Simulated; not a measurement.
**Single-point calculation, with input and output: InSe**

The run: single-point calculation of InSe (C2/c, 8 atoms in the cell). Method and program: DFT PBE, scalar-relativistic, plane waves, PAW, PAW set soft_1, no spin polarisation.

The structure derives from an entry of the Crystallography Open Database. Figures and captions count atoms from 1; the log counts them from 0 in places.

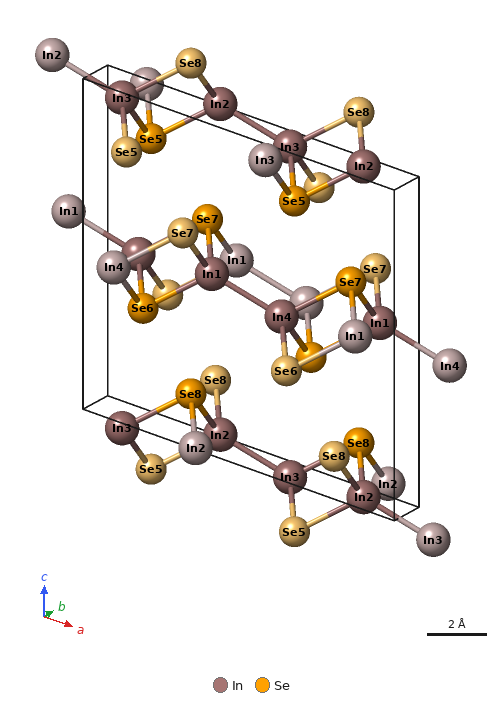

Fig. 1: The structure as given in the input (ball-and-stick view of the cell 2 times as large as that of the calculation, set on its symmetry axes, seen slightly off an axis; neighbours outside the cell are drawn fainter; atoms are numbered from 1 in the order of the input). An atom can appear more than once, as a periodic image. Near neighbours in the periodic cell (some may lie outside the picture): In has 1 In at 2.83 Å and 3 Se at 2.68 to 2.72 Å; Se has 3 In at 2.68 to 2.72 Å.

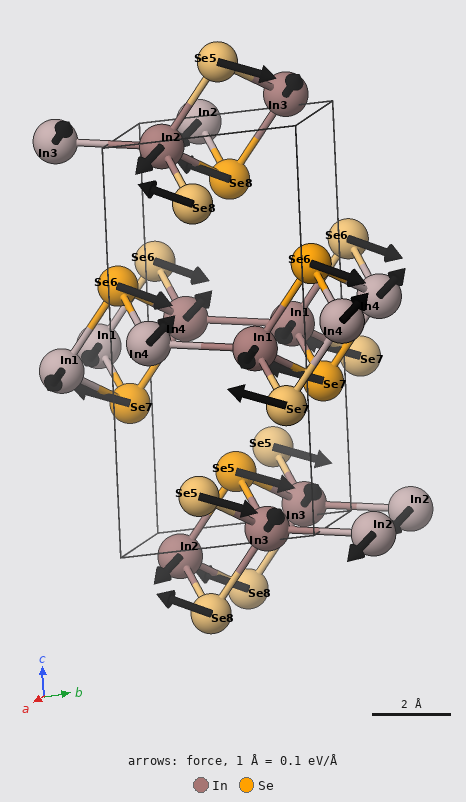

Fig. 2: Forces on the atoms as black arrows (ball-and-stick view of the cell of the calculation, seen slightly off an axis; neighbours outside the cell are drawn fainter; atoms are numbered from 1 in the order of the input). The largest act on all 4 Se atoms (0.16 eV/Å); all 4 In atoms (0.11 eV/Å). The geometry is not a stationary point of this energy.

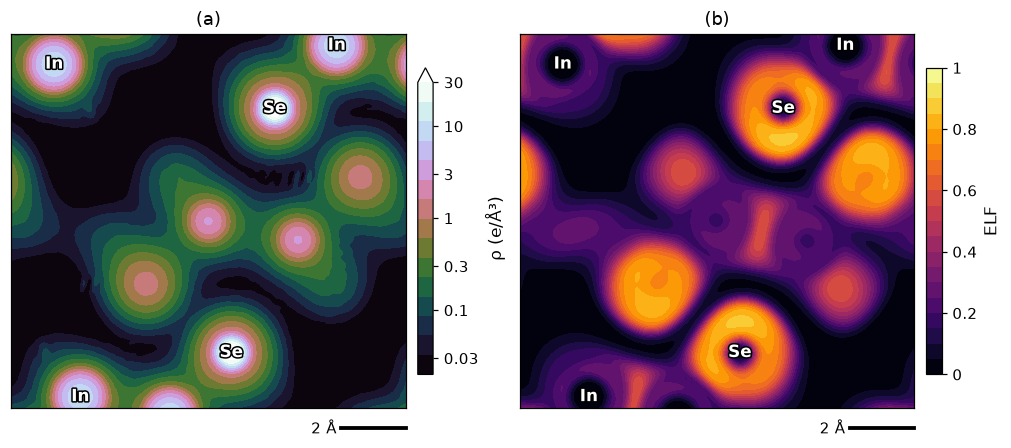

Fig. 3: (a) valence charge density (pseudo); (b) ELF on the (010) plane of the conventional cell. The section cuts through In and Se sites. In–Se (2.72 Å): the density is about 0.36 e/Å³ at the midpoint; the ELF is about 0.50 at the midpoint. The density dies away to nearly zero in the voids. The fields are those of the smooth PAW valence density.

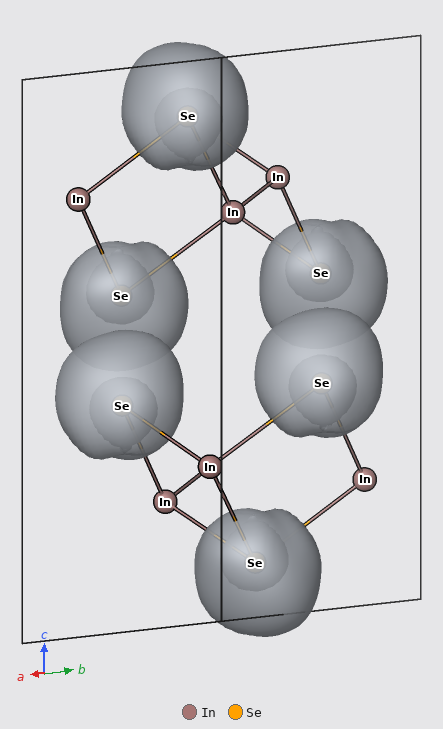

Fig. 4: Isosurface of the ELF at 0.7 (grey), seen along [110]. Only the valence region is drawn (cores and ρ < 0.01 e/Å³ removed). Sticks mark near contacts. The outline is the cell set on symmetry axes. Along the contacts the grid gives the following. In–Se (2.68 Å): the ELF is about 0.50 at the midpoint. In–In (2.83 Å): the ELF is about 0.60 at the midpoint.

These pictures come from the run below.

Input:
```yaml
crystal:
  lattice:
    - [0.0, -4.12475815, 0.0]
    - [-5.7418854069, -2.062379075, 0.1306417556]
    - [-2.4171919175, -2.062379075, -10.7900958884]
  atoms:
    - { symbol: In, position: [1.0576078738, 0.7508497943, 0.4733482975] }
    - { symbol: In, position: [0.7181940344, 0.2508497943, 0.9733482975] }
    - { symbol: In, position: [-0.0576078738, 0.7491502057, 0.0266517025] }
    - { symbol: In, position: [0.2818059656, 0.2491502057, 0.5266517025] }
    - { symbol: Se, position: [0.5023313107, 0.5149445862, 0.1523968916] }
    - { symbol: Se, position: [0.8303272115, 0.0149445862, 0.6523968916] }
    - { symbol: Se, position: [0.4976686893, 0.9850554138, 0.3476031084] }
    - { symbol: Se, position: [0.1696727885, 0.4850554138, 0.8476031084] }
basis:
  ecutwfc: 420
kpoints:
  mp_grid: { grid: [8, 8, 8] }
hamiltonian:
  xc: pbe
  pseudopotentials: { kind: paw, paw: { folder: soft_1 } }
scf:
  occupations: { method: gaussian, width: 0.05 }
output:
  forces: true
  stress: true
  eigenvalues: true
  write_density: true
  write_potential: true
  elf: true
  volumetric_format: npy
```

Command:
```bash
dft run input.yaml --threads 4 --pin off --max-ram 8192MiB --backend cpu --events-out ev --progress --plain --runs-dir out
```

The program's output:
```
Engine: dft, x86_64-unknown-linux-gnu
Pseudopotentials: kind: paw
Pseudopotential: In, paw, valence charge 13, recommended cutoff 420 eV (normal), [file]
Pseudopotential: Se, paw, valence charge 16, recommended cutoff 420 eV (normal), [file]
Functional definition: PBE
  parameter kappa = 0.804
  parameter beta = 0.06672455060314922
  exchange = pbe_x(kappa = kappa, mu = beta*pi^2/3)
  correlation = pbe_c(beta = beta)
Crystal: 8 atoms, lattice volume = 256.854 Å³
Basis set: ecut = 420 eV, 5015 PW (Γ), exchange–correlation on 60×90×160 points (8 copies of the dense FFT grid, shifted against one another)
Bands: 70, of which v1, the nominal top of the filled ones, is band 58 counted from 1 (57 counted from 0)
Symmetry: 4 space group operations
Space group: C2/c (ITA 15), of the structure as read, at distance tolerance 6.4e-5 Å
k-points: 150 of 512
Non-local potential: In, projectors of the file, l = 0: 2, l = 1: 2, l = 2: 2, l = 3: 1
Non-local potential: Se, projectors of the file, l = 0: 2, l = 1: 2, l = 2: 3, l = 3: 1
PAW form: soft (Blöchl's): semilocal exchange-correlation on the pseudo side does not see the compensation charge
PAW one-centre angular grid: In, 590 points (default); XC on 64 Gauss nodes
PAW one-centre angular grid: Se, 590 points (default); XC on 64 Gauss nodes
Initial density: superposition of atomic densities (chi_scale 0.1, normalization cell, long waves kept (reshape's long-wave potential 0.05 eV rms))
Initial wavefunctions: pseudopotential atomic-orbital guess
Functional: x = pbe(κ = 0.804, μ = 0.2195149727645171), c = pbe(β = 0.06672455060314922)
SCF iter   1: F=—  HF=-44273.985694 eV  |F-HF|=—  |Δ(HF+E_count)|=         —  Δρ=3.85e-2  dr2=7.37e0  ethr=3.10e-3  ⟨swp⟩=6.1  Hψ=40565  notcnv=0  defer=14
preconditioner: auto → Resta (q_TF=auto, 2.390 Å⁻¹)  ε∞=3.0  [insulator: Δε(μ)=0.740 eV  Ē_g=14.334 eV  σ=0.050 eV  W_gap=1.00  n_scr=66 (ndim 8)  ℏωp=20.2 eV  f_vac=0.100  D(μ)=0.00/eV (n_scr^D=0)  ε∞_Penn≈3.0]
SCF iter   2: F=—  HF=-44272.094629 eV  |F-HF|=—  |Δ(HF+E_count)|=    1.89e0  Δρ=1.57e-2  dr2=6.72e-1  ethr=3.10e-3  ⟨swp⟩=4.0  Hψ=19749  notcnv=0  defer=850
SCF iter   3: F=—  HF=-44271.872105 eV  |F-HF|=—  |Δ(HF+E_count)|=   2.23e-1  Δρ=6.69e-3  dr2=1.16e-1  ethr=5.79e-4  ⟨swp⟩=2.4  Hψ=20749  notcnv=0  defer=852
SCF iter   4: F=—  HF=-44271.851739 eV  |F-HF|=—  |Δ(HF+E_count)|=   2.04e-2  Δρ=1.36e-3  dr2=1.02e-2  ethr=1.00e-4  ⟨swp⟩=2.0  Hψ=19296  notcnv=0  defer=852
SCF iter   5: F=—  HF=-44271.853927 eV  |F-HF|=—  |Δ(HF+E_count)|=   2.19e-3  Δρ=6.40e-4  dr2=1.38e-3  ethr=8.77e-6  ⟨swp⟩=2.0  Hψ=18348  notcnv=0  defer=852
SCF iter   6: F=—  HF=-44271.855995 eV  |F-HF|=—  |Δ(HF+E_count)|=   2.07e-3  Δρ=1.68e-4  dr2=1.17e-4  ethr=1.19e-6  ⟨swp⟩=2.0  Hψ=12357  notcnv=0  defer=852
SCF iter   7: F=—  HF=-44271.856199 eV  |F-HF|=—  |Δ(HF+E_count)|=   2.04e-4  Δρ=4.94e-5  dr2=7.37e-6  ethr=1.01e-7  ⟨swp⟩=2.0  Hψ=15348  notcnv=0  defer=852
SCF iter   8: F=—  HF=-44271.856210 eV  |F-HF|=—  |Δ(HF+E_count)|=   1.10e-5  Δρ=9.23e-6  dr2=3.02e-7  ethr=6.35e-9  ⟨swp⟩=2.0  Hψ=13004  notcnv=0  defer=852
SCF iter   9: F=-44271.856211 eV  HF=-44271.856211 eV  |F-HF|=6.26e-8  |Δ(HF+E_count)|=   9.87e-7  Δρ=2.76e-6  dr2=2.63e-8  ethr=8.62e-11  ⟨swp⟩=15.3  Hψ=88256  notcnv=0
SCF 1 converged in 9 iterations: F = -44271.856211 eV  dr2 = 2.63e-8
  Residual-converged pass: ⟨swp⟩=1.0  Hψ=11101  notcnv=0  max |occ|·‖R‖ = 7.1e-9 eV (tolerance 1.0e-8 eV)  dr2=2.63e-8  dr2_onsite=1.12e-8  max |Δocc| = 2.0e-41
  greatest PAW one-centre occupation: 1.000 electrons in one spin orbital (limit 2), on the Se atom at site 7 (counted from 0), in its partial waves of l = 2
SCF converged after 9 iterations
Free energy (F): -44271.856211 eV
Harris-Foulkes:  -44271.856211 eV  (|F-HF|=6.26e-8)
Internal energy: -44271.856211 eV  (E = F + TS)
E sigma→0 (E₀):  -44271.856211 eV
Fermi energy:    6.423461 eV
--- Per-component energies (eV) ---
  E_band       = -1951.164324
  E_kinetic    = 1311.809848
  E_local      = -17497.570510  (includes V_loc(G=0)·N_el)
  E_nonlocal   = -108.478627
  E_hartree    = 8460.099305
  E_xc         = -909.918071
  E_vxc        = -715.737330  (∫ρ·V_xc dr)
  E_paw        = -25357.617164  (= ΣΔE_a)
  E_vpaw       = -1861.391356  (= ΣTr[D̂ρ^β])
  E_aug_tail   = -0.000934  (compensation charges beyond the density's cutoff)
  E_ewald      = -10170.180058
  E_smearing   = -0.000000  (= −TS)
  E_closure    = 0.000000  (closes the sum)
  Σ components = -44271.856211   (vs F -44271.856211, Δ=0.00e0)
--- Forces (eV/Å), atoms counted from 1 ---
  atom   1  In     0.06668592     0.07065466     0.05193232
  atom   2  In     0.06668592    -0.07065466     0.05193232
  atom   3  In    -0.06668592    -0.07065466    -0.05193232
  atom   4  In    -0.06668592     0.07065466    -0.05193232
  atom   5  Se    -0.13933281     0.02498305     0.07419351
  atom   6  Se    -0.13933281    -0.02498305     0.07419351
  atom   7  Se     0.13933281    -0.02498305    -0.07419351
  atom   8  Se     0.13933281     0.02498305    -0.07419351
  max |Σ_I F_I| component: 2.78e-17 eV/Å
--- Stress (GPa, compression-positive) ---
        0.428956      -0.000000      -0.674256
       -0.000000       0.128228       0.000000
       -0.674257       0.000000       0.566091
  P = ⅓ Tr σ = 0.3744 GPa (3.744 kbar)
--- Band table (eV; the first three rows and the last of 150) ---
  k-point 0: bands = ["-41.2401", "-41.2401", "-41.2399", "-41.2399", "-41.2389", "-41.2389", "-41.2385", "-41.2385", "-41.2219", "-41.2218", "-41.2217", "-41.2215", "-41.2155", "-41.2155", "-41.2151", "-41.2151", "-41.2099", "-41.2099", "-41.2098", "-41.2097", "-8.7362", "-8.7261", "-8.6223", "-8.6202", "-8.4593", "-8.4591", "-8.4166", "-8.4146", "-8.3861", "-8.3850", "-8.3834", "-8.3834", "-8.3313", "-8.3309", "-8.3084", "-8.3082", "-8.2699", "-8.2698", "-8.1326", "-8.1296", "-7.1985", "-6.8508", "-6.2558", "-5.8349", "0.4316", "0.7195", "1.4582", "2.1202", "2.4540", "3.3926", "3.5933", "3.9436", "3.9895", "4.3307", "4.5374", "4.6735", "4.7252", "5.3202", "7.0994", "7.6934", "7.8168", "8.3869", "9.0770", "9.2464", "10.0086", "10.2379", "11.3056", "11.4578", "11.7431", "11.8539"]
  k-point 1: bands = ["-41.2401", "-41.2401", "-41.2399", "-41.2399", "-41.2389", "-41.2389", "-41.2385", "-41.2385", "-41.2219", "-41.2218", "-41.2217", "-41.2215", "-41.2155", "-41.2155", "-41.2151", "-41.2151", "-41.2099", "-41.2099", "-41.2098", "-41.2097", "-8.7359", "-8.7265", "-8.6222", "-8.6202", "-8.4593", "-8.4591", "-8.4165", "-8.4146", "-8.3861", "-8.3850", "-8.3834", "-8.3834", "-8.3313", "-8.3309", "-8.3084", "-8.3082", "-8.2699", "-8.2698", "-8.1325", "-8.1297", "-7.1891", "-6.8722", "-6.2317", "-5.8472", "0.4405", "0.7059", "1.4768", "2.0774", "2.4910", "3.3356", "3.6193", "3.9529", "3.9844", "4.3352", "4.5791", "4.6807", "4.7313", "5.2947", "7.1479", "7.6358", "7.7900", "8.2600", "9.1876", "9.3018", "10.0158", "10.2199", "11.2955", "11.5232", "11.6973", "11.9254"]
  k-point 2: bands = ["-41.2401", "-41.2401", "-41.2399", "-41.2399", "-41.2389", "-41.2389", "-41.2385", "-41.2385", "-41.2219", "-41.2218", "-41.2217", "-41.2216", "-41.2155", "-41.2155", "-41.2151", "-41.2151", "-41.2099", "-41.2099", "-41.2097", "-41.2097", "-8.7348", "-8.7277", "-8.6219", "-8.6204", "-8.4592", "-8.4591", "-8.4163", "-8.4148", "-8.3860", "-8.3852", "-8.3834", "-8.3834", "-8.3312", "-8.3310", "-8.3084", "-8.3083", "-8.2699", "-8.2698", "-8.1321", "-8.1300", "-7.1614", "-6.9257", "-6.1703", "-5.8828", "0.4665", "0.6685", "1.5313", "1.9769", "2.5807", "3.1957", "3.6947", "3.9685", "3.9800", "4.3160", "4.6590", "4.6923", "4.7789", "5.2400", "7.2707", "7.5212", "7.7066", "8.0251", "9.3780", "9.4213", "10.0347", "10.1755", "11.3115", "11.6226", "11.6713", "12.0569"]
  k-point 149: bands = ["-41.2401", "-41.2401", "-41.2399", "-41.2399", "-41.2388", "-41.2388", "-41.2384", "-41.2384", "-41.2219", "-41.2219", "-41.2217", "-41.2217", "-41.2155", "-41.2155", "-41.2151", "-41.2151", "-41.2099", "-41.2099", "-41.2097", "-41.2097", "-8.7184", "-8.7184", "-8.6762", "-8.6762", "-8.6153", "-8.6153", "-8.4486", "-8.4486", "-8.3928", "-8.3928", "-8.3672", "-8.3672", "-8.3381", "-8.3381", "-8.2980", "-8.2980", "-8.2616", "-8.2616", "-8.0894", "-8.0894", "-6.1521", "-6.1521", "-5.9039", "-5.9039", "0.0201", "0.0201", "0.7711", "0.7711", "2.6325", "2.6325", "3.4203", "3.4203", "3.9834", "3.9834", "4.1091", "4.1091", "4.4628", "4.4628", "7.6198", "7.6198", "8.4491", "8.4491", "9.2634", "9.2634", "10.4617", "10.4617", "10.8889", "10.8889", "11.6311", "11.6311"]
```

Summary:

```json
{"quantity": "outcome", "value": "converged"}
{"quantity": "space group (tolerance 0.01 Å)", "value": "C2/c (15)"}
{"quantity": "electrons treated", "value": "116"}
{"quantity": "free energy", "value": "−44271.8562 eV"}
{"quantity": "Fermi energy", "value": "6.423 eV"}
{"quantity": "gap on the k-point mesh", "value": "0.82 eV"}
{"quantity": "pressure", "value": "0.37 GPa"}
{"quantity": "largest force (length of the vector)", "value": "0.160 eV/Å"}
{"quantity": "hardware", "value": "4 threads of Intel Xeon (Granite Rapids), 32 GiB of memory available, shared host"}
{"quantity": "wall time", "value": "24 s (CPU time 96 s)"}
{"quantity": "peak memory", "value": "1.9 GiB"}
```
